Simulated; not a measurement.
System: the C²⁺ ion, configuration [He] 2s2. Level of theory: scalar-relativistic Kohn-Sham, XLYP, spin-polarised, spherical densities, finite nucleus. Computed with the in-house radial solver.

```
Z 6
configuration [He] 2s2
relativity scalar-relativistic
functional xlyp
spin polarised
nucleus finite rms 2.4702 fm
c 137.035999084
```

Wanted: the radial probability densities P² of 1s and 2s.

1s: outer maximum at 0.174 bohr, ⟨r⟩ = 0.270 bohr, 0 nodes, eigenvalue −309.5 eV; 2s: outer maximum at 1.12 bohr, ⟨r⟩ = 1.36 bohr, 1 node, eigenvalue −40.4 eV.

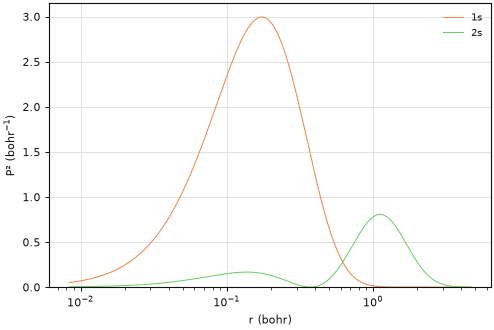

Timing: the run behind this took 0.29 s of wall time on one thread (processor not recorded).
